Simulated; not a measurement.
# How the smearing shapes the phonons of LaSe (Fm-3m), part 2 of 2

Aim: see how the phonons of LaSe (Fm-3m) along the first symmetry line respond to the electronic smearing.

DFT PBEsol, scalar-relativistic, plane waves, PAW.

So far. Step 2 (Relaxation): The largest force is now zero by symmetry and the largest stress component 0.0020 GPa, small enough for phonons. Step 4 (Wavevectors along a line: Fermi–Dirac smearing of 0.25 …): Against step 3 (now smearing width 0.25 eV), the free energy moves by -50.5 meV an atom. The relaxed cell has a = 6.021 Å (conventional setting).

## (5) Phonons along a line: Fermi–Dirac smearing of 0.04 eV (continued)

Each wavevector solved by linear response. The frequency by |q| along the line:

```tsv
|q| along the line (Å⁻¹)	mode 1 = mode 2 (cm⁻¹)	mode 3 (cm⁻¹)	mode 4 (cm⁻¹)	mode 5 = mode 6 (cm⁻¹)
0.000	0	0	187	187
0.131	10.8	36.6	185	187
0.391	32.5	92.3	169	183
0.652	53.0	95.0	164	178
0.913	65.1	75.4	173	176
```

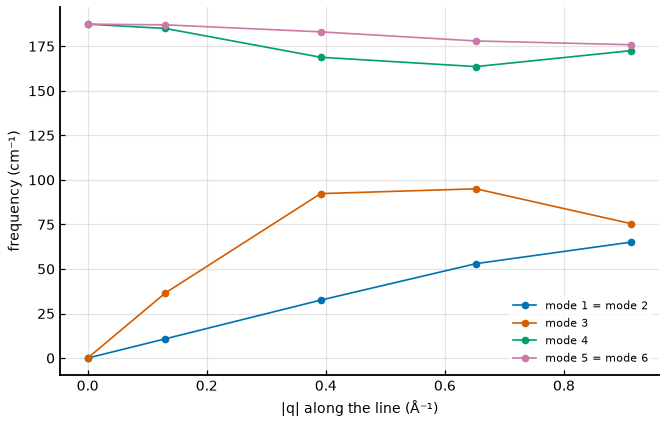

Frequency against |q| along the line.

Against step 3 (now smearing width 0.04 eV), the free energy moves by +8.1 meV an atom.

## (6) Wavevectors along a line: Methfessel–Paxton smearing of 0.2 eV

The smearing blurs the Fermi surface that screens the phonons; a Methfessel–Paxton width blurs it less than a thermal one.

input.yaml reads:

```yaml
crystal:
  lattice:
    - [0.0, 3.0102985335, 3.0102985335]
    - [3.0102985335, 0.0, 3.0102985335]
    - [3.0102985335, 3.0102985335, 0.0]
  atoms:
    - { symbol: La, position: [0.0, 0.0, 0.0] }
    - { symbol: Se, position: [0.5, 0.5, 0.5] }
kpoints:
  mp_grid: { grid: [16, 16, 16] }
hamiltonian:
  xc: pbesol
scf:
  occupations: { method: methfessel_paxton, width: 0.2 }
output:
  eigenvalues: true
phonons:
  method: dfpt
  qpoints:
    - [0, 0, 0]
    - [0.0625, 0.0, 0.0625]
    - [0.1875, 0.0, 0.1875]
    - [0.3125, 0.0, 0.3125]
    - [0.4375, 0.0, 0.4375]
```

Started as:

```bash
$ dft run input.yaml --threads 4 --pin off --max-ram 8192MiB --backend cpu --events-out ev --progress --plain --runs-dir out
```

Numbers of over 12 decimals in the logs are rounded to 6 here.

What it wrote:

```text
[...]
Crystal: 2 atoms, lattice volume = 54.558 Å³
Basis set: ecut = 420 eV, 1067 PW (Γ), exchange–correlation on 60×60×60 points (8 copies of the dense FFT grid, shifted against one another)
Bands: 18, of which v1, the nominal top of the filled ones, is band 14 counted from 1 (13 counted from 0)
Symmetry: 48 space group operations
k-points: 145 of 4096
[...]
SCF iter   1: F=—  HF=-11589.540449 eV  |F-HF|=—  |Δ(HF+E_count)|=         —  Δρ=2.22e-3  dr2=3.75e-3  ethr=1.77e-3  ⟨swp⟩=5.0  Hψ=22266  notcnv=0
[...]
SCF iter   9: F=-11589.538868 eV  HF=-11589.538868 eV  |F-HF|=1.82e-12  |Δ(HF+E_count)|=  2.18e-11  S|Δr|=    0.00e0  Δρ=6.35e-8  dr2=1.43e-12  ethr=1.00e-12  ⟨swp⟩=8.9  Hψ=14877  notcnv=0
SCF 1 converged in 9 iterations: F = -11589.538868 eV  dr2 = 1.43e-12
[...]
SCF converged after 9 iterations
Stability not checked: this state was not tested for a lower state beside it, because cold or Methfessel-Paxton smearing, or corrected tetrahedra, fill the levels in a way that the test cannot read (fill_not_monotonic; see scf.lower_state_search)
Free energy (F): -11589.538868 eV
[...]
Internal energy: -11589.539351 eV  (E = F + TS)
E sigma→0 (E₀):  -11589.538989 eV
Entropy (-TS):   0.000483 eV (0.242 meV/atom)
Fermi energy:    12.290087 eV
[...]
--- Band table (eV; the first three rows and the last of 145) ---
  k-point 0: bands = [... 10 lower, 9.3851, 9.3851, 9.3851, 12.3992, 12.3992, 12.3992, 13.3300, 13.3300, ... 4 higher]
  k-point 1: bands = [... 10 lower, 9.2095, 9.2887, 9.2887, 12.3839, 12.4553, 12.4553, 13.4276, 13.4276, ... 4 higher]
  k-point 2: bands = [... 10 lower, 8.7792, 9.0441, 9.0441, 12.3605, 12.6122, 12.6122, 13.6357, 13.6357, ... 4 higher]
  k-point 144: bands = [... 10 lower, 7.7738, 8.6226, 8.6226, 12.7585, 12.7585, 13.8810, 13.8810, 13.9454, ... 4 higher]
[...]
ASR residual: 5.091e-5 → 0.000e0 eV/Å²; symmetrization residual: 2.578e-6 eV/Å²
  ASR residual per site (eV/Å²): 5.09e-5 1.82e-5
  Γ frequencies (cm⁻¹): 0.00 0.00 0.00 187.51 187.51 187.51
[...]
--- Phonons (arbitrary-q DFPT): 5 explicit q-points ---
[...]
```

It took 5.4 min on 4 threads of Arm Neoverse V2, shared host; peak memory 3.3 GiB.

Each wavevector solved by linear response. Frequency against |q| along the line:

```tsv
|q| along the line (Å⁻¹)	mode 1 = mode 2 (cm⁻¹)	mode 3 (cm⁻¹)	mode 4 (cm⁻¹)	mode 5 = mode 6 (cm⁻¹)
0.000	0	0	188	188
0.131	10.8	36.5	185	187
0.391	32.5	92.5	169	183
0.652	53.1	95.2	164	178
0.913	65.2	74.9	173	176
```

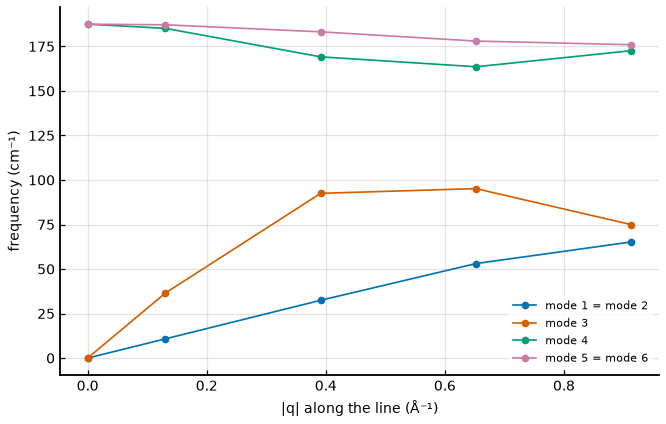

Frequency against |q| along the line.

Against step 3 (now occupations Methfessel-Paxton and smearing width 0.2 eV), the free energy moves by +9.7 meV an atom.

## (7) Smearing and the soft branch

The lowest frequency by |q| along the line:

```tsv
|q| along the line (Å⁻¹)	fermi dirac 0.1 eV, k 16x16x16 (cm⁻¹)	fermi dirac 0.25 eV, k 16x16x16 (cm⁻¹)	fermi dirac 0.04 eV, k 16x16x16 (cm⁻¹)	methfessel paxton 0.2 eV, k 16x16x16 (cm⁻¹)
0.000	0	0	0	0
0.131	10.8	10.8	10.8	10.8
0.391	32.6	32.4	32.5	32.5
0.652	52.9	51.8	53.0	53.1
0.913	64.8	63.0	65.1	65.2
```

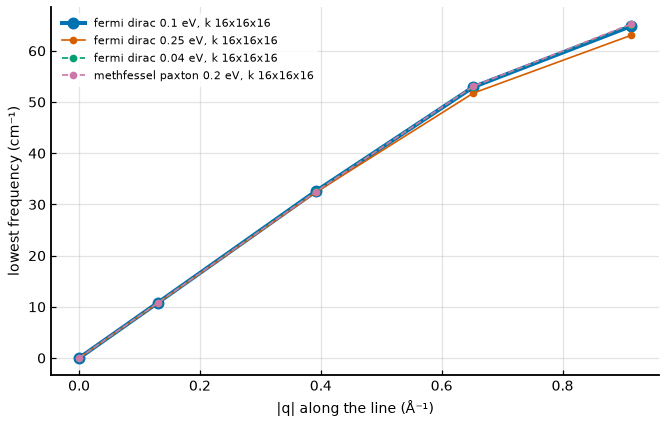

Lowest frequency against |q| along the line.

## (8) Summary of results

```yaml
phonon_run_of_the_rows_without_a_label_of_their_own: PBEsol, k 16×16×16
lowest_branch_at_the_last_solved_point_fermi_dirac_0p1_ev: 64.8 cm⁻¹ at |q| = 0.913 Å⁻¹
lowest_branch_at_the_last_solved_point_fermi_dirac_0p25_ev: 63.0 cm⁻¹ at |q| = 0.913 Å⁻¹
lowest_branch_at_the_last_solved_point_fermi_dirac_0p04_ev: 65.1 cm⁻¹ at |q| = 0.913 Å⁻¹
lowest_branch_at_the_last_solved_point_methfessel_paxton_0p2_ev: 65.2 cm⁻¹ at |q| = 0.913 Å⁻¹
```

In words: No branch softens by more than 4 % of the top frequency as the smearing narrows, so no anomaly that hangs on the smearing shows at these points. The line holds 5 wavevectors, so a narrow dip between them would be missed. Between Fermi–Dirac 0.25 eV and Fermi–Dirac 0.04 eV the largest change, with modes counted by rank of frequency, is in mode 5 at |q| = 0.131 Å⁻¹, from 183 to 187 cm⁻¹. Where branches cross, a count by rank can hide a softening. At the narrowest width the k mesh may not resolve the Fermi surface, so part of the change can be mesh noise.

[Logs are printed without paths, hosts, clocks, repeated set-up lines and the standing remarks that a program may print on its own settings, such as how far it seeks lower states.]

[Hosts, paths, dates, database ids (printed as entryN), source tags and the programs' standing remarks are cut or masked in the printed files.]
